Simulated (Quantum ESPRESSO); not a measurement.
# PbSe: band edges, effective masses and transport

Wanted: the gap, valleys, effective masses and constant-relaxation-time transport of PbSe.

Method: DFT PBEsol, scalar-relativistic, plane waves, GBRV ultrasoft pseudopotentials, in Quantum ESPRESSO 7.5.

The experiments to compare with:

For PbSe, cubic rock salt (undoped, melt-grown polycrystalline PbSe, 300 K), “Multiple valence bands convergence and strong phonon scattering lead to high thermoelectric performance in p-type PbSe” (2022, pmc:9296461) gives, by infrared diffuse reflectance: band gap (optical gap from Kubelka-Munk analysis) about 0.24 eV [optical gap from Kubelka-Munk diffuse reflectance of a polycrystalline sample …].

### 1. Set-up

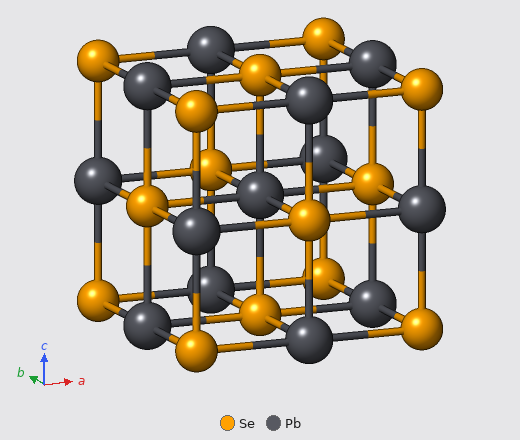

The starting structure, seen slightly off an axis (selenium orange, lead dark grey). This picture shows the conventional cell, with its axes. Some periodic images of atoms are drawn too.

### 2. A first look on a coarse mesh

A coarse mesh with broad smearing shows cheaply whether there is a gap and how far the cell is from rest. The later settings follow from it.

The input, probe.in:

```
&control
   calculation = 'scf'
   prefix = 'x'
   outdir = './tmp'
   pseudo_dir = './pseudo'
   tprnfor = .true.
   tstress = .true.
   verbosity = 'high'
/
&system
   ibrav = 0
   nat = 2
   ntyp = 2
   ecutwfc = 40.0
   ecutrho = 240.0
   occupations = 'smearing'
   smearing = 'gaussian'
   degauss = 0.01
/
&electrons
   conv_thr = 1.0d-07
   mixing_beta = 0.7
   electron_maxstep = 100
/
ATOMIC_SPECIES
 Se     78.9710  Se.upf
 Pb    207.2000  Pb.upf
CELL_PARAMETERS angstrom
     0.000000000    3.062000000    3.062000000
     3.062000000    0.000000000    3.062000000
     3.062000000    3.062000000    0.000000000
ATOMIC_POSITIONS crystal
 Se     0.000000000   0.000000000   0.000000000
 Pb     0.500000000   0.500000000   0.500000000
K_POINTS automatic
 6 6 6 0 0 0
```

On the command line:

```
$ OMP_NUM_THREADS=1 mpirun -n 4 pw.x -nk 4 -in probe.in > probe.out
```

The program printed:

```text
Program PWSCF v.7.5

     This program is part of the open-source Quantum ESPRESSO suite
     for quantum simulation of materials; please cite
         "P. Giannozzi et al., J. Phys.:Condens. Matter 21 395502 (2009);
         "P. Giannozzi et al., J. Phys.:Condens. Matter 29 465901 (2017);
         "P. Giannozzi et al., J. Chem. Phys. 152 154105 (2020);
     in publications or presentations arising from this work. More details at

     Message from routine setup:
     using ibrav=0 with symmetry is DISCOURAGED, use correct ibrav instead

     G-vector sticks info
     --------------------
     sticks:   dense  smooth     PW     G-vecs:    dense   smooth      PW
     Sum        1111     745    223                24309    13323    2229

     Using Slab Decomposition

     bravais-lattice index     =            0
     lattice parameter (alat)  =       8.1831  a.u.
     unit-cell volume          =     387.4736 (a.u.)^3
     number of atoms/cell      =            2
     number of atomic types    =            2
     number of electrons       =        20.00
     number of Kohn-Sham states=           14
     kinetic-energy cutoff     =      40.0000  Ry
     charge density cutoff     =     240.0000  Ry
     scf convergence threshold =      1.0E-07
     mixing beta               =       0.7000
     number of iterations used =            8  plain     mixing
     Exchange-correlation= SLA  PW   PSX  PSC
                           (   1   4  10   8   0   0   0)

     celldm(1)=   8.183122  celldm(2)=   0.000000  celldm(3)=   0.000000
     celldm(4)=   0.000000  celldm(5)=   0.000000  celldm(6)=   0.000000

     crystal axes: (cart. coord. in units of alat)
               a(1) = (   0.000000   0.707107   0.707107 )
               a(2) = (   0.707107   0.000000   0.707107 )
               a(3) = (   0.707107   0.707107   0.000000 )

     reciprocal axes: (cart. coord. in units 2 pi/alat)
               b(1) = ( -0.707107  0.707107  0.707107 )
               b(2) = (  0.707107 -0.707107  0.707107 )
               b(3) = (  0.707107  0.707107 -0.707107 )

     PseudoPot. # 1 for Se read from file:
     ./pseudo/Se.upf
     Pseudo is Ultrasoft + core correction, Zval =  6.0
     Using radial grid of  877 points,  6 beta functions with:
                l(1) =   0
                l(2) =   0
                l(3) =   1
                l(4) =   1
                l(5) =   2
                l(6) =   2
     Q(r) pseudized with  8 coefficients,  rinner =    1.300   1.300   1.300
                                                       1.300   1.300

     PseudoPot. # 2 for Pb read from file:
     ./pseudo/Pb.upf
     Pseudo is Ultrasoft + core correction, Zval = 14.0
     Using radial grid of  899 points,  6 beta functions with:
                l(1) =   0
                l(2) =   0
                l(3) =   1
                l(4) =   1
                l(5) =   2
                l(6) =   2
     Q(r) pseudized with  6 coefficients,  rinner =    1.000   1.000   1.000
                                                       1.000   1.000

     atomic species   valence    mass     pseudopotential
     Se                6.00    78.97100     Se( 1.00)
     Pb               14.00   207.20000     Pb( 1.00)

     48 Sym. Ops., with inversion, found

                                    s                        frac. trans.

      isym =  1     identity

 cryst.   s( 1) = (     1          0          0      )
                  (     0          1          0      )
                  (     0          0          1      )

 cart.    s( 1) = (  1.0000000 -0.0000000  0.0000000 )
                  ( -0.0000000  1.0000000  0.0000000 )
                  ( -0.0000000  0.0000000  1.0000000 )

      isym =  2     180 deg rotation - cart. axis [0,0,1]

 cryst.   s( 2) = (     0          1         -1      )
                  (     1          0         -1      )
                  (     0          0         -1      )

 cart.    s( 2) = ( -1.0000000  0.0000000  0.0000000 )
                  (  0.0000000 -1.0000000  0.0000000 )
                  (  0.0000000 -0.0000000  1.0000000 )

      isym =  3     180 deg rotation - cart. axis [0,1,0]

 cryst.   s( 3) = (     0         -1          1      )
                  (     0         -1          0      )
                  (     1         -1          0      )

 cart.    s( 3) = ( -1.0000000 -0.0000000 -0.0000000 )
                  (  0.0000000  1.0000000 -0.0000000 )
                  (  0.0000000  0.0000000 -1.0000000 )

      isym =  4     180 deg rotation - cart. axis [1,0,0]

 cryst.   s( 4) = (    -1          0          0      )
                  (    -1          0          1      )
                  (    -1          1          0      )

 cart.    s( 4) = (  1.0000000  0.0000000 -0.0000000 )
                  ( -0.0000000 -1.0000000 -0.0000000 )
                  ( -0.0000000 -0.0000000 -1.0000000 )

      isym =  5     180 deg rotation - cart. axis [1,1,0]

 cryst.   s( 5) = (    -1          0          1      )
[...]
cart.    s( 5) = ( -0.0000000  1.0000000 -0.0000000 )
[...]
isym =  6     180 deg rotation - cart. axis [1,-1,0]

 cryst.   s( 6) = (     0         -1          0      )
[...]
cart.    s( 6) = (  0.0000000 -1.0000000 -0.0000000 )
[...]
isym =  7      90 deg rotation - cart. axis [0,0,-1]

 cryst.   s( 7) = (     0          1          0      )
[...]
cart.    s( 7) = (  0.0000000  1.0000000  0.0000000 )
[...]
isym =  8      90 deg rotation - cart. axis [0,0,1]

 cryst.   s( 8) = (     1          0         -1      )
[...]
cart.    s( 8) = ( -0.0000000 -1.0000000  0.0000000 )
[...]
isym =  9     180 deg rotation - cart. axis [1,0,1]

 cryst.   s( 9) = (    -1          1          0      )
[...]
cart.    s( 9) = (  0.0000000  0.0000000  1.0000000 )
[...]
isym = 10     180 deg rotation - cart. axis [-1,0,1]

 cryst.   s(10) = (     0          0         -1      )
[...]
cart.    s(10) = ( -0.0000000  0.0000000 -1.0000000 )
[...]
isym = 11      90 deg rotation - cart. axis [0,1,0]

 cryst.   s(11) = (     0          0          1      )
[...]
cart.    s(11) = ( -0.0000000 -0.0000000  1.0000000 )
[...]
isym = 12      90 deg rotation - cart. axis [0,-1,0]

 cryst.   s(12) = (     1         -1          0      )
[...]
5.7618   7.1825   9.9696  12.5409  12.5409  13.1154

     occupation numbers
     1.0000   1.0000   1.0000   1.0000   1.0000   1.0000   1.0000   1.0000
     1.0000   1.0000   0.0000   0.0000   0.0000   0.0000

          k = 0.3536 0.1179-0.1179 (  1661 PWs)   bands (ev):

    -8.7891  -8.7538  -8.7499  -8.7298  -8.7224  -4.8823   0.2320   5.6221
     5.6479   6.6405   9.9597  11.6249  11.8538  13.4629

     occupation numbers
     1.0000   1.0000   1.0000   1.0000   1.0000   1.0000   1.0000   1.0000
     1.0000   1.0000   0.0000   0.0000   0.0000   0.0000

          k =-0.2357-0.4714 0.4714 (  1669 PWs)   bands (ev):

    -8.7963  -8.7609  -8.7451  -8.7252  -8.7146  -4.4365  -0.5345   5.2226
     5.9047   6.5773   9.7810  10.7307  11.4357  14.8919

     occupation numbers
     1.0000   1.0000   1.0000   1.0000   1.0000   1.0000   1.0000   1.0000
     1.0000   1.0000   0.0000   0.0000   0.0000   0.0000

          k =-0.1179-0.3536 0.3536 (  1644 PWs)   bands (ev):

    -8.7835  -8.7654  -8.7424  -8.7247  -8.7236  -4.5569  -0.4072   4.9077
     6.4431   7.3249   9.1122  10.0271  11.9228  15.5661

     occupation numbers
     1.0000   1.0000   1.0000   1.0000   1.0000   1.0000   1.0000   1.0000
     1.0000   1.0000   0.0000   0.0000   0.0000   0.0000

          k = 0.0000-0.2357 0.2357 (  1646 PWs)   bands (ev):

[...]
occupation numbers
[...]
k = 0.4714 0.0000-0.0000 (  1668 PWs)   bands (ev):

[...]
occupation numbers
[...]
k =-0.1179-0.5893 0.5893 (  1662 PWs)   bands (ev):

[...]
occupation numbers
[...]
k =-0.0000-0.4714 0.4714 (  1668 PWs)   bands (ev):

[...]
occupation numbers
[...]
k =-0.7071 0.0000 0.0000 (  1660 PWs)   bands (ev):

    -8.8781  -8.7689  -8.7285  -8.7049  -8.7049  -4.1468   0.6023   3.0004
[...]
occupation numbers
     1.0000   1.0000   1.0000   1.0000   1.0000   1.0000   1.0000   1.0000
[...]
k =-0.2357-0.4714 0.7071 (  1657 PWs)   bands (ev):

    -8.8141  -8.7509  -8.7508  -8.7220  -8.7173  -4.4689  -0.0891   4.5511
[...]
occupation numbers
     1.0000   1.0000   1.0000   1.0000   1.0000   1.0000   1.0000   1.0000
     1.0000   1.0000   0.0000   0.0000   0.0000   0.0000

          k =-0.1179-0.3536 0.5893 (  1660 PWs)   bands (ev):

    -8.8234  -8.7544  -8.7373  -8.7340  -8.7106  -4.2240  -0.2810   4.2159
     4.4313   7.1967   9.5909  12.2565  12.6384  15.4917

     occupation numbers
     1.0000   1.0000   1.0000   1.0000   1.0000   1.0000   1.0000   1.0000
     1.0000   1.0000   0.0000   0.0000   0.0000   0.0000

          k =-0.7071 0.2357 0.0000 (  1646 PWs)   bands (ev):

    -8.8518  -8.7536  -8.7419  -8.7216  -8.7049  -4.1253   0.1064   3.3599
     4.2214   6.3761  10.9240  12.3135  13.4490  14.5099

     occupation numbers
     1.0000   1.0000   1.0000   1.0000   1.0000   1.0000   1.0000   1.0000
     1.0000   1.0000   0.0000   0.0000   0.0000   0.0000

     the Fermi energy is     8.1089 ev

!    total energy              =    -207.27162803 Ry
     estimated scf accuracy    <          8.7E-09 Ry
     smearing contrib. (-TS)   =      -0.00011299 Ry
     internal energy E=F+TS    =    -207.27151505 Ry

     The total energy is F=E-TS. E is the sum of the following terms:
     one-electron contribution =     -39.78037278 Ry
     hartree contribution      =      32.68402464 Ry
     xc contribution           =     -92.44188249 Ry
     ewald contribution        =    -107.73328441 Ry

     convergence has been achieved in   7 iterations

     negative rho (up, down):  1.469E-02 0.000E+00

     Forces acting on atoms (cartesian axes, Ry/au):

     atom    1 type  1   force =     0.00000000    0.00000000   -0.00000000
     atom    2 type  2   force =    -0.00000000   -0.00000000    0.00000000
     The non-local contrib.  to forces
     atom    1 type  1   force =    -0.00000000    0.00000000   -0.00000000
     atom    2 type  2   force =    -0.00000000    0.00000000    0.00000000
     The ionic contribution  to forces
     atom    1 type  1   force =     0.00000000    0.00000000    0.00000000
     atom    2 type  2   force =     0.00000000   -0.00000000    0.00000000
     The local contribution  to forces
     atom    1 type  1   force =    -0.00000000   -0.00000000    0.00000000
     atom    2 type  2   force =    -0.00000000   -0.00000000   -0.00000000
     The core correction contribution to forces
     atom    1 type  1   force =     0.00000000    0.00000000    0.00000000
     atom    2 type  2   force =    -0.00000000   -0.00000000   -0.00000000
     The Hubbard contrib.    to forces
     atom    1 type  1   force =     0.00000000    0.00000000    0.00000000
     atom    2 type  2   force =     0.00000000    0.00000000    0.00000000
     The SCF correction term to forces
     atom    1 type  1   force =     0.00000000   -0.00000000   -0.00000000
     atom    2 type  2   force =    -0.00000000    0.00000000   -0.00000000

     Total force =     0.000000     Total SCF correction =     0.000000

     Computing stress (Cartesian axis) and pressure

     negative rho (up, down):  1.469E-02 0.000E+00
          total   stress  (Ry/bohr**3)                   (kbar)     P=       -7.54
  -0.00005124  -0.00000000  -0.00000000           -7.54       -0.00       -0.00
  -0.00000000  -0.00005124  -0.00000000           -0.00       -7.54       -0.00
  -0.00000000  -0.00000000  -0.00005124           -0.00       -0.00       -7.54

     kinetic stress (kbar)   8118.06     -0.00      0.00
                               -0.00   8118.06     -0.00
                                0.00     -0.00   8118.06

     local   stress (kbar)   -143.68      0.00      0.00
                                0.00   -143.68      0.00
                                0.00      0.00   -143.68

     nonloc. stress (kbar)   5741.11      0.00     -0.00
                                0.00   5741.11     -0.00
                               -0.00     -0.00   5741.11

     hartree stress (kbar)   4136.18     -0.00      0.00
                               -0.00   4136.18      0.00
                                0.00      0.00   4136.18

     exc-cor stress (kbar)  23487.11     -0.00      0.00
                               -0.00  23487.11      0.00
                                0.00      0.00  23487.11

     corecor stress (kbar) -27712.62     -0.00      0.00
                               -0.00 -27712.62     -0.00
                                0.00     -0.00 -27712.62

     ewald   stress (kbar) -13633.71      0.00      0.00
                                0.00 -13633.71      0.00
                                0.00      0.00 -13633.71

     hubbard stress (kbar)      0.00      0.00      0.00
                                0.00      0.00      0.00
                                0.00      0.00      0.00

     DFT-D   stress (kbar)      0.00      0.00      0.00
[...]
XDM     stress (kbar)      0.00      0.00      0.00
[...]
dft-nl  stress (kbar)      0.00      0.00      0.00
                                0.00      0.00      0.00
                                0.00      0.00      0.00

     TS-vdW  stress (kbar)      0.00      0.00      0.00
                                0.00      0.00      0.00
                                0.00      0.00      0.00

     MDB     stress (kbar)      0.00      0.00      0.00
                                0.00      0.00      0.00
                                0.00      0.00      0.00

     3D-RISM stress (kbar)      0.00      0.00      0.00
                                0.00      0.00      0.00
                                0.00      0.00      0.00

     Writing all to output data dir ./tmp/x.save/ :
     XML data file, charge density, pseudopotentials, collected wavefunctions

   JOB DONE.
```

The job ended after 3.9 s (4 MPI ranks of Arm Neoverse V1, shared host; peak memory 0.08 GiB; 15 s of CPU time).

This step gave:

```yaml
free_energy: -2820.0742 eV
energy_per_atom: -1410.0367 eV
volume_per_atom: 28.71 Å³
pressure: -0.754 GPa
gap_on_the_ground_state_mesh: 0.2134 eV
```

The cell starts near rest (-0.8 GPa), and the mesh shows a gap of 0.21 eV.

[end of part 1 of 6]

[Launcher and loader lines and one remark on files are left out of these logs.]

[Logs are printed without paths, hosts, clocks, repeated set-up lines and the standing remarks that a program may print on its own settings, such as how far it seeks lower states.]

[Hosts, paths, dates, database ids (printed as entryN), source tags and the programs' standing remarks are cut or masked in the printed files.]
